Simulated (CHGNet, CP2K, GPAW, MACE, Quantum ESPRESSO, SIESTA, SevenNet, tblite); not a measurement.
# MgAl2C2 (P-3m1) (90 atoms): other programs against plane waves

Aim: forces, pressure and gap of MgAl2C2 (P-3m1) (90 atoms) at one geometry, from other programs and methods, against plane-wave PBE.

Results are calculated, not measured.

## (1) The cell

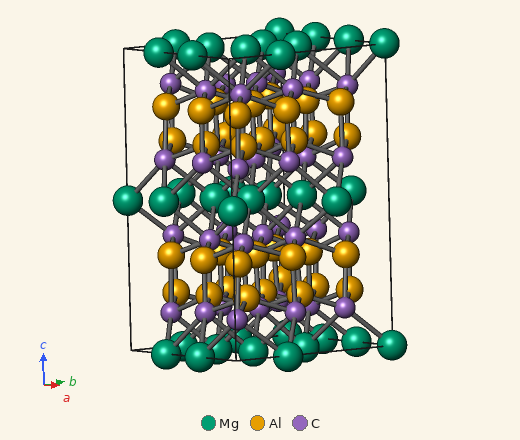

The cell (magnesium teal, aluminium orange, carbon purple). Bonds to atoms that aren't drawn are left out. Some periodic images of atoms are drawn too.

The cell holds 90 atoms (18 Mg, 36 Al and 36 C), with edges of 10.13, 10.13 and 11.63 Å. Recipe: MgAl2C2, space group P-3m1, structure from the Crystallography Open Database, 3 x 3 x 2 conventional cells; every coordinate displaced by a Gaussian of 0.01 Å. Then every atom was moved at random, 0.05 Å r.m.s. a Cartesian component. The density is 2.96 g/cm³.

## (2) The reference input

Quantum ESPRESSO 7.5: Kohn-Sham DFT, PBE, SSSP efficiency 1.3.0 pseudopotentials, plane waves. Its input, pw.in:

```
&control
  calculation = 'scf'
  pseudo_dir = './pseudo'
  outdir = './tmp'
  disk_io = 'none'
  tprnfor = .true.
  tstress = .true.
/
&system
  ibrav = 0
  nat = 90
  ntyp = 3
  ecutwfc = 45
  ecutrho = 360
  nosym = .true.
  occupations = 'smearing'
  smearing = 'fd'
  degauss = 0.003675
/
&electrons
  conv_thr = 4.5e-07
  electron_maxstep = 100
  mixing_beta = 0.2
  mixing_mode = 'local-TF'
  diagonalization = 'david'
/
ATOMIC_SPECIES
Mg 24.305 Mg.upf
Al 26.982 Al.upf
C 12.011 C.upf
CELL_PARAMETERS angstrom
10.13100 0.00000 0.00000
-5.06550 8.77370 0.00000
0.00000 0.00000 11.63400
ATOMIC_POSITIONS crystal
Mg 0.00131 0.99515 0.00119
Al 0.11553 0.21942 0.18463
Al 0.23121 0.11625 0.31749
C 0.10720 0.21629 0.37481
[... 84 atom lines left out ...]
C 0.78783 0.89524 0.85995
C 0.89427 0.78135 0.63155
K_POINTS gamma
```

```console
$ OMP_NUM_THREADS=1 mpirun -np 4 pw.x -in pw.in > output.txt
```

Wall time 2.2 min (4 MPI ranks of Arm Neoverse V2, shared host); peak memory 2.7 GiB.

It converged with an r.m.s. force component of 1.4 eV/Å and a pressure of 3.7 GPa.

Its highest filled and lowest empty levels lie 1.81 eV apart on its k-points.

## (3) What was run beside it

- CHGNet: machine-learned potential, published weights.
- CP2K 2026.2: Gaussian basis with GTH pseudopotentials and a plane-wave density; labels give functional, basis (MOLOPT sets; SR short-range, UZH the newer set with its own potentials), grid cutoff/relative cutoff and solver (OT: orbital transformation; TRS4, TC2, SIGN: linear-scaling purification with its sparsity filter), or its built-in tight binding.
- GPAW 26.7.0: PAW with atomic orbitals (LCAO), plane waves or a real-space grid of spacing h.
- MACE: machine-learned potential, published weights.
- Quantum ESPRESSO 7.5: plane waves; labels (QE) give functional, pseudopotential set and cutoffs of waves/density.
- SIESTA 5.4.2: numerical atomic orbitals, whose automatically made sets are far from complete, with PseudoDojo norm-conserving potentials that we converted to its format (checked against plane waves on the same files for H, C, O, Si, Ge and Ca alone); labels give functional, basis size, energy shift and mesh cutoff.
- SevenNet: machine-learned potential, published weights.
- tblite 0.8.0: extended tight binding, driven from Python.

All use the same cell and atoms, and the electronic-structure runs the same k-mesh.

## (4) All runs compared

Differences are against the reference: forces as r.m.s. over components, share as that over the reference's r.m.s. force, slope as the fitted ratio of a run's forces to the reference's.

| run | Δ force, r.m.s. (meV/Å) | share (%) | slope | Δ pressure (GPa) | Δ gap (eV) | cores | CPU time | memory (GiB) |
| --- | --- | --- | --- | --- | --- | --- | --- | --- |
| reference | - | - | - | - | - | 4 | 8.9 min | 2.7 |
| CHGNet 0.3.0 potential | 563 | 40.3 | 0.656 | -0.859 | - | 1 | - | - |
| CP2K PBE, DZVP-UZH, 1200/50 Ry, diagonalisation | 203 | 14.6 | 1.002 | 0.102 | -0.0414 | 2 | - | - |
| CP2K PBE, DZVP-UZH, 600/50 Ry, diagonalisation (coarse) | 368 | 26.4 | 1.002 | 0.155 | -0.0517 | 4 | - | - |
| GPAW LDA, LCAO dzp, h 0.2 Å | 20.6 | 1.48 | 0.998 | - | -0.0957 | 1 | - | - |
| GPAW PBE, LCAO dzp, h 0.2 Å | 82.7 | 5.93 | 1.005 | - | -0.0216 | 1 | - | - |
| GPAW PBE, LCAO sz(dzp), h 0.2 Å (coarse) | 549 | 39.3 | 1.228 | - | 0.106 | 1 | - | - |
| GPAW PBE, LCAO szp(dzp), h 0.2 Å (coarse) | 88.2 | 6.32 | 1.034 | - | -0.106 | 1 | - | - |
| MACE MPA-0 medium potential | 224 | 16.1 | 0.874 | -0.226 | - | 1 | - | - |
| QE PBE, gbrv-1.5, 40/200 Ry | 9.71 | 0.695 | 0.996 | -0.0407 | 0.009 | 2 | 4.5 min | 1.1 |
| QE PBE, sssp-1.3.0-efficiency, 45/360 Ry, paro | 0.076 | 0.005 | 1.000 | -0.004 | -1.0e-4 | 4 | 11 min | 2.8 |
| SIESTA PBE, DZ, shift 0.01 Ry, mesh 500 Ry (coarse) | 501 | 35.9 | 1.145 | 8.80 | 0.197 | 2 | - | - |
| SIESTA PBE, DZP, shift 0.01 Ry, mesh 500 Ry | 91.6 | 6.57 | 1.029 | 3.13 | -0.0864 | 2 | - | - |
| SevenNet l3i5 potential | 227 | 16.2 | 0.875 | -0.541 | - | 1 | - | - |
| tblite GFN1-xTB | 574 | 41.2 | 0.893 | 27.9 | - | 1 | - | - |

Rows marked coarse were listed beforehand as settings not expected to be converged; some can still land near the reference.

CPU time is summed over cores on shared hosts, so it is rough.

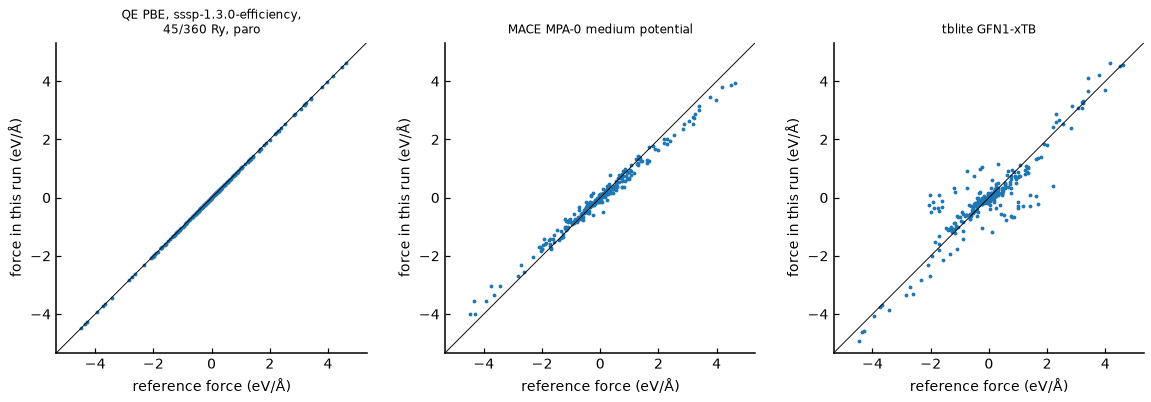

Force components against those of the reference; the line marks equality.

## (5) What came out

Forces lie from 0.005 % (QE PBE, sssp-1.3.0-efficiency, 45/360 Ry, paro) to 41 % (tblite GFN1-xTB) of the reference's r.m.s. force of 1.4 eV/Å away from it. Other PBE runs on plane waves or a grid: QE PBE, gbrv-1.5, 40/200 Ry 0.69 % and QE PBE, sssp-1.3.0-efficiency, 45/360 Ry, paro 0.005 % of the r.m.s. force; the reference has errors of its own, so differences under a few per cent don't tell which side is nearer the exact PBE result. With the reference's own potentials and cutoffs, another solver or threshold moves forces by 0.005 % (QE PBE, sssp-1.3.0-efficiency, 45/360 Ry, paro). The PBE runs in local orbitals, coarse settings apart, differ by 5.9 % (GPAW PBE, LCAO dzp, h 0.2 Å) to 15 % (CP2K PBE, DZVP-UZH, 1200/50 Ry, diagonalisation); basis, grid and potentials can all enter.

Tight binding differs by 41 % (tblite GFN1-xTB); it is another model, with fitted parameters of its own, and the xTB methods hold dispersion. Machine-learned potentials differ by 16 % (MACE MPA-0 medium potential) to 40 % (CHGNet 0.3.0 potential); they were trained on other programs' data. Among those trained on PBE data the slope goes as low as 0.66, which softening far from their training structures can give, though the reference's k-sampling is untested too. Rows with another functional or a dispersion term differ by 1.5 % (GPAW LDA, LCAO dzp, h 0.2 Å), which mixes the change of model with differences of basis and potentials. Runs with settings chosen to be coarse differ by 6.3 % (GPAW PBE, LCAO szp(dzp), h 0.2 Å) to 39 % (GPAW PBE, LCAO sz(dzp), h 0.2 Å), their programs' other errors included. GPAW PBE, LCAO sz(dzp), h 0.2 Å stiffens the forces by a factor of 1.23 while following their directions (correlation 0.968); the slopes of the 4 GPAW runs lie between 1.00 and 1.23. From CP2K PBE, DZVP-UZH, 600/50 Ry, diagonalisation to the finer CP2K PBE, DZVP-UZH, 1200/50 Ry, diagonalisation the share falls from 26 to 15 %. Pressures at PBE, coarse settings apart, lie -0.04 to +3.13 GPa from the reference's. Gaps at PBE, coarse settings apart, lie -0.09 to +0.01 eV from the reference's, on k-points that hold the band edges only if these fold onto them. A pressure off by over 25 GPa (tblite GFN1-xTB) is no usable stress for this cell.

Caveats: Periodic xTB results under one method name differ between programs and library versions. The potentials hold different valence shells: 288 electrons in the reference, 432 in CP2K with DZVP-UZH, 432 in GPAW, 432 in Quantum ESPRESSO with GBRV and 432 in SIESTA; this bears on differences. The reference's pressure holds the uncorrected Pulay stress of its 45 Ry basis, so small pressure differences may be the reference's own error. Machine-learned potentials mimic data converged in k, so the reference's own k-point error enters their differences. The reference's stress is far from hydrostatic: its diagonal is 5.6, 6.0, -0.6 GPa, compression counted positive. The published positions, changed by the recipe (random displacements or longer bonds to H), lie far from the minimum at this level of theory. The electronic-structure runs sample only Γ, in a cell whose shortest periodic width is 9 Å. The reference's pressure of 3.7 GPa reflects the volume that the recipe set, positions that aren't this level's minimum and the coarse k-sampling. Where levels are smeared, the DFT runs use Fermi–Dirac occupations at 580 K (0.05 eV), and energies are free energies. The atoms were displaced at random, and shares hang on the size of the forces that this gives. The reference's cutoffs and mesh weren't converged further here.

[Logs are printed without paths, hosts, clocks, repeated set-up lines and the standing remarks that a program may print on its own settings, such as how far it seeks lower states.]

[Hosts, paths, dates, database ids (printed as entryN), source tags and the programs' standing remarks are cut or masked in the printed files.]

[Cells were taken only where this reference lay near another plane-wave run.]
